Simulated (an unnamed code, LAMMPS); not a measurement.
# Free surface of aqueous Ca2+ and SO4 2-, 6.5 mol of salt per kg of water at 360 K (189 atoms): cheaper and dearer calculations compared

One fixed geometry of free surface of aqueous Ca2+ and SO4 2-, 6.5 mol of salt per kg of water at 360 K (189 atoms) is solved on a ladder of settings. A setting counts as converged where the r.m.s. difference of forces stays under 1 % of the r.m.s. force.

Method: Kohn-Sham DFT, PBE+D4, PAW (set soft_2), plane waves, in the unnamed code.

## (1) Set-up

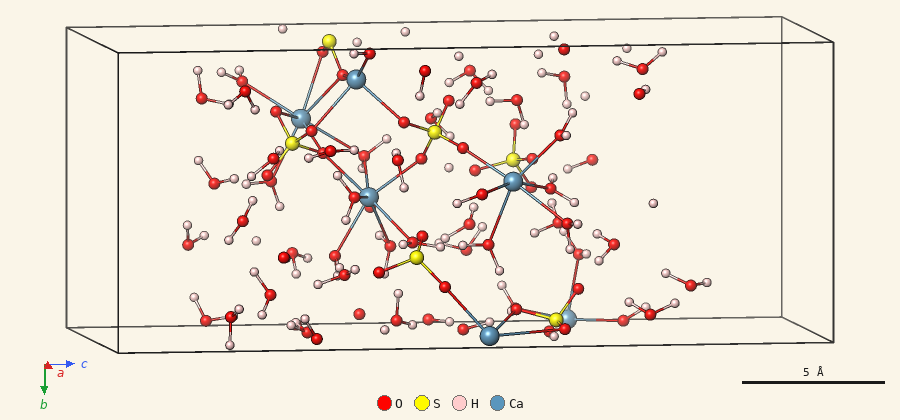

Start, viewed from the side, with the c axis across the page; oxygen red, sulfur yellow, hydrogen pink, calcium blue. Bonds to atoms that aren't drawn are left out. Some periodic images of atoms are drawn too.

The cell holds 189 atoms: 75 O, 6 S, 102 H and 6 Ca. Its edges and angles: a = 10.669 Å, b = 10.669 Å, c = 25.709 Å, α = 90.0°, β = 90.0°, γ = 90.0°. 51 H2O, 6 Ca2+, 6 SO4 2- placed at random, at 1.85 g/cm³, as a film with 12 Å of vacuum; overlaps pushed apart, then 10 ps at 400 K with divalent ions of Li, Roberts, Chakravorty and Merz (J. Chem. Theory Comput. 9, 2733 (2013)); MMFF94 bonds, angles, torsions, charges and radii (Halgren, J. Comput. Chem. 17, 490 (1996)) in harmonic and 12-6 forms; SPC/E water (Berendsen, Grigera and Straatsma, J. Phys. Chem. 91, 6269 (1987)); charges of ions scaled by 0.85. Snapshot after 20 ps at 360 K and fixed volume. Vacuum lies along c.

Before any run, some limits are plain. The network of contacts between molecules at the start is that of the classical potential that made the cell, and needn't be the one that DFT or experiment would give. The concentration wasn't checked against solubility and may exceed it. Beside vacuum, support functions can miss their usual error bounds without a warning. Only the Γ point is sampled in the main run, in a cell whose shortest periodic width is 11 Å.

## (2) Making the structure

A classical potential makes the cell.

This step: classical MD, divalent ions of Li, Roberts, Chakravorty and Merz (J. Chem. Theory Comput. 9, 2733 (2013)); MMFF94 bonds, angles, torsions, charges and radii (Halgren, J. Comput. Chem. 17, 490 (1996)) in harmonic and 12-6 forms; SPC/E water (Berendsen, Grigera and Straatsma, J. Phys. Chem. 91, 6269 (1987)); charges of ions scaled by 0.85 (LAMMPS 22 Jul 2025 - Update 4).

in.lmp reads:

```
# free surface of aqueous Ca2+ and SO4 2-, 6.5 mol of salt per kg of water
units real
atom_style full
boundary p p p
bond_style harmonic
angle_style harmonic
dihedral_style opls
improper_style harmonic
special_bonds lj 0 0 0.5 coul 0 0 0.75
read_data data.lmp
neigh_modify delay 0 every 1 check yes one 4000
comm_modify cutoff 12.0
timestep 0.5
thermo_style custom step time temp pe press density
thermo_modify norm yes
# push overlapping molecules apart
pair_style soft 2.6
pair_coeff * * 0.0
variable a equal ramp(1,60)
fix ad all adapt 1 pair soft a * * v_a
velocity all create 400 831943 mom yes dist gaussian
fix lim all nve/limit 0.03
fix lan all langevin 400 400 50 831944 zero yes
thermo 1000
run 3000 post no
unfix ad
pair_style lj/cut/coul/long 9.0
pair_modify mix arithmetic
pair_coeff 1 1 0.0763 3.0960   # O
pair_coeff 2 2 0.2681 3.4180   # S
pair_coeff 3 3 0.1553 3.1660   # O
pair_coeff 4 4 0.0000 1.0000   # H
pair_coeff 5 5 0.0979 2.9132   # Ca
kspace_style pppm 1.0e-4
# [... 18 lines left out ...]
compute msd all msd com yes
thermo 5000
fix md all nvt temp 360 360 100
run 20000 post no
print "== T360: mean square displacement over the hold $(c_msd[4]:%.2f) A^2"
unfix md
uncompute msd
write_dump all custom T360.dump id type xs ys zs modify sort id
```

On the command line:

```console
> lmp -in in.lmp -log none -nocite
```

Numbers of over 12 decimals in the logs are rounded to 6 here.

Output:

```text
LAMMPS (22 Jul 2025 - Update 4)
Reading data file ...
  orthogonal box = (0 0 0) to (10.6686 10.6686 25.7091)
  189 atoms
  orthogonal box = (0 0 0) to (10.6686 10.6686 25.7091)
  126 bonds
  87 angles
   Step          Time           Temp          PotEng         Press         Density
         0   0              400            1.317766      -2970.2017      0.98489335
      1000   500            412.2794       1.664859       23591.67       0.98489335
      2000   1000           394.39684      1.4732457      9136.5379      0.98489335
      3000   1500           393.39206      1.3703283      5469.1232      0.98489335
[... 30 lines left out ...]
   Step          Time           Temp          PotEng         Press         Density
[... 4 lines left out ...]
   Step          Time           Temp          PotEng         Press         Density
[... 2 lines left out ...]
     25000   24000          377.85676     -17.130082     -2385.1444      0.98489335
     30000   29000          390.11782     -17.019407     -29.662607      0.98489335
     35000   34000          355.18571     -16.917089      153.07101      0.98489335
     37000   36000          314.06044     -16.986181      198.69963      0.98489335
== T360: mean square displacement over the hold 13.15 A^2
```

The input also reads data.lmp (atoms, bonds and types; not printed here).

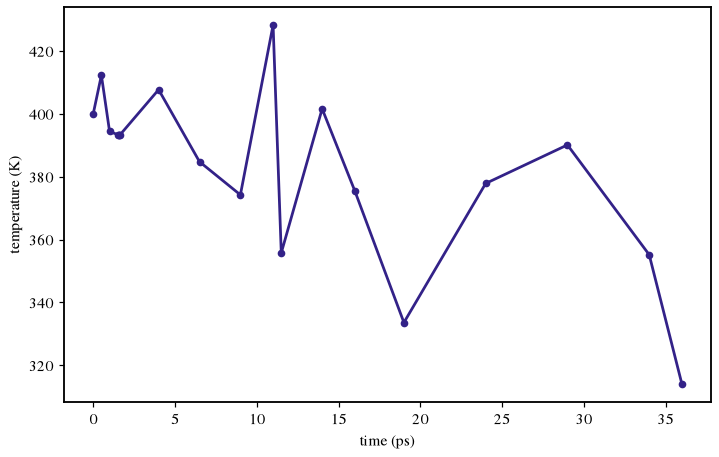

Temperature, plotted against time.

## (3) Plane-wave single point

The first run fixes the reference, at a cutoff of 420 eV.

input.yaml reads:

```yaml
crystal:
  lattice:
    - [10.6686, 0.0, 0.0]
    - [0.0, 10.6686, 0.0]
    - [0.0, 0.0, 25.7091]
  atoms:
    - { symbol: O, position: [0.49281, 0.41176, 0.48017] }
    - { symbol: S, position: [0.57744, 0.31707, 0.49282] }
    - { symbol: O, position: [0.6771, 0.36212, 0.525] }
    - { symbol: O, position: [0.63957, 0.277, 0.44526] }
    - { symbol: O, position: [0.50838, 0.21852, 0.51729] }
    - { symbol: O, position: [0.13135, 0.08219, 0.36833] }
    - { symbol: S, position: [0.25887, 0.03683, 0.36832] }
    - { symbol: O, position: [0.29469, 0.97533, 0.31894] }
    - { symbol: O, position: [0.27532, 0.9454, 0.40922] }
    - { symbol: O, position: [0.33743, 0.14283, 0.38135] }
    - { symbol: O, position: [0.10576, 0.33541, 0.63979] }
    - { symbol: S, position: [0.17605, 0.44783, 0.63136] }
    - { symbol: O, position: [0.16864, 0.48153, 0.57864] }
    - { symbol: O, position: [0.29967, 0.43441, 0.64914] }
    - { symbol: O, position: [0.11501, 0.54518, 0.66112] }
    - { symbol: O, position: [0.95904, 0.94568, 0.64715] }
    - { symbol: S, position: [0.82218, 0.92659, 0.64483] }
    - { symbol: O, position: [0.75046, 0.03211, 0.66113] }
    - { symbol: O, position: [0.78512, 0.82727, 0.67831] }
    - { symbol: O, position: [0.79674, 0.89127, 0.59092] }
    - { symbol: O, position: [0.97375, 0.79836, 0.47844] }
    - { symbol: S, position: [0.95042, 0.70074, 0.44055] }
    - { symbol: O, position: [0.94771, 0.74896, 0.38818] }
    - { symbol: O, position: [0.83769, 0.64004, 0.45657] }
    - { symbol: O, position: [0.05082, 0.60847, 0.44057] }
    - { symbol: O, position: [0.58329, 0.30609, 0.32017] }
    - { symbol: S, position: [0.46534, 0.35667, 0.30179] }
    - { symbol: O, position: [0.40668, 0.39585, 0.34883] }
    - { symbol: O, position: [0.38522, 0.25705, 0.28484] }
    - { symbol: O, position: [0.48068, 0.46035, 0.26597] }
    - { symbol: O, position: [0.12996, 0.17742, 0.25592] }
    - { symbol: H, position: [0.17011, 0.14197, 0.22399] }
    [... 151 atom lines left out ...]
    - { symbol: Ca, position: [0.11278, 0.98705, 0.71131] }
    - { symbol: Ca, position: [0.19779, 0.29828, 0.33319] }
    - { symbol: Ca, position: [0.9943, 0.96181, 0.53934] }
    - { symbol: Ca, position: [0.78635, 0.46705, 0.58739] }
    - { symbol: Ca, position: [0.42774, 0.54283, 0.4115] }
    - { symbol: Ca, position: [0.57582, 0.13729, 0.38317] }
kpoints:
  mp_grid: { grid: [1, 1, 1] }
hamiltonian:
  xc: pbe
  dispersion: d4
scf:
  occupations: { method: fixed }
output:
  forces: true
  populations: true
  dos:
    method: { smearing: { sigma: 0.08 } }
    de: 0.1
    projected: { site_lists: { Ca: [Ca], H: [H], O: [O], S: [S] } }
  eigenvalues: true
  write_density: true
  write_potential: true
  volumetric_format: npy
```

On the command line:

```console
> dft run input.yaml --threads 8 --pin off --max-ram 15872MiB --backend cpu --events-out ev --progress --plain --runs-dir out
```

Output:

```text
Engine: dft, x86_64-unknown-linux-gnu
Pseudopotentials: kind: paw
Pseudopotential: O, paw, valence charge 6, recommended cutoff 420 eV (normal), O.paw
Pseudopotential: S, paw, valence charge 6, recommended cutoff 420 eV (normal), S.paw
Pseudopotential: H, paw, valence charge 1, recommended cutoff 420 eV (normal), H.paw
Pseudopotential: Ca, paw, valence charge 10, recommended cutoff 420 eV (normal), Ca.paw
[... 5 lines on functional and potentials left out ...]
Crystal: 189 atoms, lattice volume = 2926.185 Å³
Basis set: ecut = 420 eV, 57201 PW (Γ), exchange–correlation on 144×144×360 points (8 copies of the dense FFT grid, shifted against one another)
Bands: 513, of which v1, the nominal top of the filled ones, is band 324 counted from 1 (323 counted from 0)
Symmetry: 1 space group operations
Space group: P1 (ITA 1), of the structure as read, at distance tolerance 1.4e-4 Å
k-points: 1
[... 9 lines on functional and potentials left out ...]
Initial density: superposition of atomic densities (neutral atoms: chi_scale 0, normalization atom), corrected by the library's trained network
Initial wavefunctions: pseudopotential atomic-orbital guess
Functional: x = pbe(κ = 0.804, μ = 0.219515), c = pbe(β = 0.066725)
SCF iter   1: F=—  HF=-60530.355747 eV  |F-HF|=—  |Δ(HF+E_count)|=         —  Δρ=2.66e-3  dr2=3.10e-1  ethr=1.77e-3  ⟨swp⟩=4.0  Hψ=1981  notcnv=0  defer=186
preconditioner: auto → Resta (q_TF=auto, 2.122 Å⁻¹)  ε∞=2.0  [insulator: Δε(μ)=4.542 eV  Ē_g=17.126 eV  n_scr=460 (ndim 8)  ℏωp=17.1 eV  f_vac=0.448  ε∞_Penn≈2.0  vacuum switching on, ρ_ref=2.1e-2 e/Å³]
SCF iter   2: F=—  HF=-60530.177602 eV  |F-HF|=—  |Δ(HF+E_count)|=   1.78e-1  Δρ=1.39e-3  dr2=5.90e-2  ethr=4.78e-5  ⟨swp⟩=2.0  Hψ=904  notcnv=0  defer=187
SCF iter   3: F=—  HF=-60530.172854 eV  |F-HF|=—  |Δ(HF+E_count)|=   4.75e-3  Δρ=6.43e-4  dr2=1.28e-2  ethr=9.11e-6  ⟨swp⟩=3.0  Hψ=650  notcnv=0  defer=187
SCF iter   4: F=—  HF=-60530.171332 eV  |F-HF|=—  |Δ(HF+E_count)|=   1.52e-3  Δρ=1.97e-4  dr2=8.45e-4  ethr=1.98e-6  ⟨swp⟩=2.0  Hψ=902  notcnv=0  defer=187
SCF iter   5: F=—  HF=-60530.171484 eV  |F-HF|=—  |Δ(HF+E_count)|=   1.53e-4  Δρ=9.58e-5  dr2=1.97e-4  ethr=1.30e-7  ⟨swp⟩=3.0  Hψ=801  notcnv=0  defer=187
SCF iter   6: F=—  HF=-60530.171487 eV  |F-HF|=—  |Δ(HF+E_count)|=   2.26e-6  Δρ=2.59e-5  dr2=1.23e-5  ethr=3.04e-8  ⟨swp⟩=3.0  Hψ=799  notcnv=0  defer=187
SCF iter   7: F=—  HF=-60530.172994 eV  |F-HF|=—  |Δ(HF+E_count)|=   1.51e-3  Δρ=8.07e-6  dr2=1.10e-6  ethr=1.90e-9  ⟨swp⟩=3.0  Hψ=733  notcnv=0  defer=185
SCF iter   8: F=—  HF=-60530.172995 eV  |F-HF|=—  |Δ(HF+E_count)|=   1.02e-6  Δρ=3.24e-6  dr2=2.19e-7  ethr=1.69e-10  ⟨swp⟩=3.0  Hψ=647  notcnv=0  defer=185
SCF iter   9: F=-60530.172995 eV  HF=-60530.172995 eV  |F-HF|=8.13e-9  |Δ(HF+E_count)|=   3.91e-8  Δρ=1.01e-6  dr2=1.69e-8  ethr=1.54e-11  ⟨swp⟩=27.0  Hψ=6008  notcnv=0
SCF 1 converged in 9 iterations: F = -60530.172995 eV  dr2 = 1.69e-8
  greatest PAW one-centre occupation: 0.995 electrons in one spin orbital (limit 2), on the Ca atom at site 186 (counted from 0), in its partial waves of l = 0
WARN: The output density's exchange-correlation potential varies sharply where the density is thin. Do not read a vacuum level from v_tot or v_xc, or from such a field of the output density. On a cell that repeats whose density bears no net charge and no dipole along the vacuum's axis use v_es (v_loc + v_h of the components); [...]
SCF converged after 9 iterations
Free energy (F): -60530.172995 eV
Harris-Foulkes:  -60530.172995 eV  (|F-HF|=8.13e-9)
Internal energy: -60530.172995 eV  (E = F + TS)
E sigma→0 (E₀):  -60530.172995 eV
Fermi energy:    -2.318031 eV
--- Per-component energies (eV) ---
  E_band       = -7261.255815
  E_kinetic    = 16993.376176
  E_local      = -285033.193900  (includes V_loc(G=0)·N_el)
  E_nonlocal   = 4322.106018
  E_hartree    = 134725.575923
  E_xc         = -7835.547261
  E_vxc        = -9768.108562  (∫ρ·V_xc dr)
  E_paw        = -20715.279347  (= ΣΔE_a)
  E_vpaw       = -3226.659872  (= ΣTr[D̂ρ^β])
  E_aug_tail   = 0.069662  (compensation charges beyond the density's cutoff)
  E_ewald      = 97022.575061
  E_disp       = -9.855326  (pairwise vdW)
  E_smearing   = -0.000000  (= −TS)
  E_closure    = 0.000000  (closes the sum)
  Σ components = -60530.172995   (vs F -60530.172995, Δ=0.00e0)
--- Forces (eV/Å), atoms counted from 1 ---
  atom   1  O     -3.83394166     4.47130497    -1.43499412
  atom   2  S      2.42443213     0.49836898    -0.92068651
  atom   3  O      2.36940925     0.97056905     2.84016635
  atom   4  O      0.85020593    -2.04222968    -2.71720834
  atom   5  O     -1.84510980    -3.43310228     1.61346957
  atom   6  O     -2.95838490     1.26901099    -1.05059517
  atom   7  S      1.65673040    -2.38449916    -0.55715412
  atom   8  O     -0.25960972    -0.13451031    -0.91552338
  atom   9  O     -0.03233580    -1.70767878     1.80713915
  atom  10  O      2.21093467     2.80205280     0.09222860
  atom  11  O     -1.83324302    -2.92291310     0.94421879
  atom  12  S     -2.21915796    -0.77783676     2.38777799
  atom  13  O      1.14119492     1.36972468    -5.48461639
  atom  14  O      4.94083646    -0.72270945     1.46993819
[...]
atom 188  Ca    -0.01471297     0.81418904     0.67121030
  atom 189  Ca    -0.02073185    -1.10384357    -0.14544880
  max |Σ_I F_I| component: 4.14e-4 eV/Å
--- Band table (eV) ---
  k-point 0: bands = ["-41.1395", "-41.0525", "-40.8139", "-40.8045", [... 497 levels ...], "8.8753", "8.8785", "8.9101", "8.9380", "8.9499", "9.0089", "9.0254", "9.0566", "9.0779", "9.0980", "9.1104", "9.1266"]
--- Löwdin populations: 189 sites ---
  site symbol       q [e]
     0      O      6.8658
     1      S      3.3773
     2      O      6.8911
[...]
188     Ca      8.2625
  spilling = 0.013820 (of n_electrons = 648.000000)
```

Elapsed: 14 s, on 8 threads of AMD EPYC 9R45, shared host; peak memory 4.1 GiB.

The column dr2 measures how far the density is from self-consistency, as an energy; F and HF (Harris–Foulkes) agree once it is small.

The program notes that the exchange-correlation potential is rough where the density is thin.

The run gave:

| Quantity | Value |
| --- | --- |
| free energy | -60530.1730 eV |
| free energy per atom | -320.2655 eV/atom |
| SCF cycles | 9 |
| r.m.s. force component | 0.9827 eV/Å |
| longest force | 6.062 eV/Å |
| Fermi energy | -2.318 eV |
| gap (highest filled to lowest empty level) | 4.102 eV |
| spilling of the projection | 0.01382 |

The r.m.s. force component of 0.98 eV/Å sets the scale for the differences below.

## (4) Functional r2SCAN+D4 (500 eV)

The meta-GGA r2SCAN uses the kinetic energy density as well as the density and its gradient. Besides, the parameters of the dispersion term change with the functional and the cutoff goes from 420 to 500 eV.

This step: Kohn-Sham DFT, r2SCAN+D4, PAW (set soft_2), plane waves (unnamed code).

input.yaml, the sections that differ from step 3:

```yaml
hamiltonian:
  xc: r2scan
  dispersion: d4
output:
  forces: true
  populations: true
  dos:
    method: { smearing: { sigma: 0.1 } }
    de: 0.1
    projected: { site_lists: { Ca: [Ca], H: [H], O: [O], S: [S] } }
  eigenvalues: true
# crystal, kpoints, scf: as in step 3
```

Output:

```text
[...]
Crystal: 189 atoms, lattice volume = 2926.185 Å³
Basis set: ecut = 500 eV, 74317 PW (Γ), exchange–correlation on 320×320×768 points (64 copies of the dense FFT grid, shifted against one another)
Bands: 513, of which v1, the nominal top of the filled ones, is band 324 counted from 1 (323 counted from 0)
Symmetry: 1 space group operations
[...]
k-points: 1
[...]
SCF iter   1: F=—  HF=-60670.419806 eV  |F-HF|=—  |Δ(HF+E_count)|=         —  Δρ=5.69e-3  dr2=1.08e0  dr2_τ=1.11e1  ethr=1.77e-3  ⟨swp⟩=5.0  Hψ=2008  notcnv=0  defer=186
[...]
SCF iter   8: F=—  HF=-60668.892368 eV  |F-HF|=—  |Δ(HF+E_count)|=   3.70e-6  Δρ=4.13e-6  dr2=3.60e-7  dr2_τ=7.21e-8  ethr=3.40e-10  ⟨swp⟩=2.0  Hψ=647  notcnv=0  defer=186
SCF iter   9: F=-60668.892368 eV  HF=-60668.892368 eV  |F-HF|=2.86e-8  |Δ(HF+E_count)|=   3.54e-7  Δρ=9.77e-7  dr2=1.76e-8  dr2_τ=3.48e-9  ethr=1.54e-11  ⟨swp⟩=23.0  Hψ=4940  notcnv=0
SCF 1 converged in 9 iterations: F = -60668.892368 eV  dr2 = 1.76e-8
[...]
SCF converged after 9 iterations
Free energy (F): -60668.892368 eV
[...]
Internal energy: -60668.892368 eV  (E = F + TS)
E sigma→0 (E₀):  -60668.892368 eV
Fermi energy:    -2.754304 eV
[...]
Σ components = -60668.892368   (vs F -60668.892368, Δ=0.00e0)
--- Forces (eV/Å), atoms counted from 1 ---
  atom   1  O     -3.35194604     3.91759645    -1.28529578
  atom   2  S      2.43659705     0.58682271    -0.97100476
  atom   3  O      1.80780572     0.72570314     2.45468580
  atom   4  O      0.48348785    -1.87503774    -2.12792070
[...]
atom 189  Ca    -0.03863665    -1.13736561    -0.16514724
  max |Σ_I F_I| component: 1.67e-4 eV/Å
--- Band table (eV) ---
[...]
--- Löwdin populations: 189 sites ---
  site symbol       q [e]
     0      O      6.8880
     1      S      3.3223
     2      O      6.9137
[...]
188     Ca      8.2496
  spilling = 0.013542 (of n_electrons = 648.000000)
```

Elapsed: 23 s, on 8 threads; peak memory 8.3 GiB.

Forces differ from the reference by 276 meV/Å r.m.s., 28 % of their size; the gap by +0.84 eV. It took 23 s and 9 cycles; the reference's time can't be set against it, since the two runs asked for unlike analyses.

## (5) K-mesh 2×2×1

Large cells are often run on few k-points; this run checks whether the reference had enough.

This step: Kohn-Sham DFT, PBE+D4, PAW (set soft_2), plane waves (unnamed code).

input.yaml, the sections that differ from step 4:

```yaml
kpoints:
  mp_grid: { grid: [2, 2, 1] }
hamiltonian:
  xc: pbe
  dispersion: d4
output:
  forces: true
  populations: intrinsic
  dos:
    method: { smearing: { sigma: 0.1 } }
    de: 0.1
    projected: { site_lists: { Ca: [Ca], H: [H], O: [O], S: [S] } }
  eigenvalues: true
# crystal, scf: as in step 4
```

Output:

```text
[...]
Crystal: 189 atoms, lattice volume = 2926.185 Å³
Basis set: ecut = 420 eV, 57201 PW (Γ), exchange–correlation on 144×144×360 points (8 copies of the dense FFT grid, shifted against one another)
Bands: 513, of which v1, the nominal top of the filled ones, is band 324 counted from 1 (323 counted from 0)
Symmetry: 1 space group operations
[...]
k-points: 4
[...]
SCF iter   1: F=—  HF=-60530.407560 eV  |F-HF|=—  |Δ(HF+E_count)|=         —  Δρ=2.65e-3  dr2=3.08e-1  ethr=1.77e-3  ⟨swp⟩=4.0  Hψ=7975  notcnv=0  defer=740
[...]
SCF iter   8: F=—  HF=-60530.226454 eV  |F-HF|=—  |Δ(HF+E_count)|=   9.05e-7  Δρ=3.21e-6  dr2=2.16e-7  ethr=1.70e-10  ⟨swp⟩=3.0  Hψ=2601  notcnv=0  defer=738
SCF iter   9: F=-60530.226454 eV  HF=-60530.226454 eV  |F-HF|=9.80e-9  |Δ(HF+E_count)|=   3.85e-8  Δρ=9.91e-7  dr2=1.61e-8  ethr=1.54e-11  ⟨swp⟩=22.5  Hψ=18793  notcnv=0
SCF 1 converged in 9 iterations: F = -60530.226454 eV  dr2 = 1.61e-8
[...]
SCF converged after 9 iterations
Free energy (F): -60530.226454 eV
[...]
Internal energy: -60530.226454 eV  (E = F + TS)
E sigma→0 (E₀):  -60530.226454 eV
Fermi energy:    -2.320287 eV
[...]
Σ components = -60530.226454   (vs F -60530.226454, Δ=0.00e0)
--- Forces (eV/Å), atoms counted from 1 ---
  atom   1  O     -3.83491690     4.47262417    -1.43135600
  atom   2  S      2.42711349     0.49997052    -0.92143950
  atom   3  O      2.36967963     0.97116735     2.83977909
  atom   4  O      0.85149232    -2.04190687    -2.71836344
[...]
atom 189  Ca    -0.02209305    -1.10690470    -0.14486141
  max |Σ_I F_I| component: 4.04e-4 eV/Å
--- Band table (eV) ---
[...]
--- intrinsic populations: 189 sites ---
  site symbol       q [e]
     0      O      7.0377
     1      S      3.4262
     2      O      7.0551
[...]
188     Ca      8.2650
  spilling = -0.000000 (of n_electrons = 648.000000)
```

The job ended after 50 s (8 threads; peak memory 12 GiB; 6.3 min of CPU time).

The program notes that it cut back its work space to fit the memory limit.

Forces differ from the reference by 2.7 meV/Å r.m.s., 0.28 % of their size, well within a tolerance of 1 %; the energy by -0.28 meV/atom. It took 50 s and 9 cycles; the reference's time can't be set against it, since the two runs asked for unlike analyses.

(Continued in part 2 of 3.)

[Logs are printed without paths, hosts, clocks, repeated set-up lines and the standing remarks that a program may print on its own settings, such as how far it seeks lower states.]

[Hosts, paths, dates, database ids (printed as entryN), source tags and the programs' standing remarks are cut or masked in the printed files.]

[The MMFF94 radii named for the starting cell were scaled by 0.96; in molecules described by MMFF94, hydrogen bound to N, O or S took a small fixed 12-6 site in their place.]
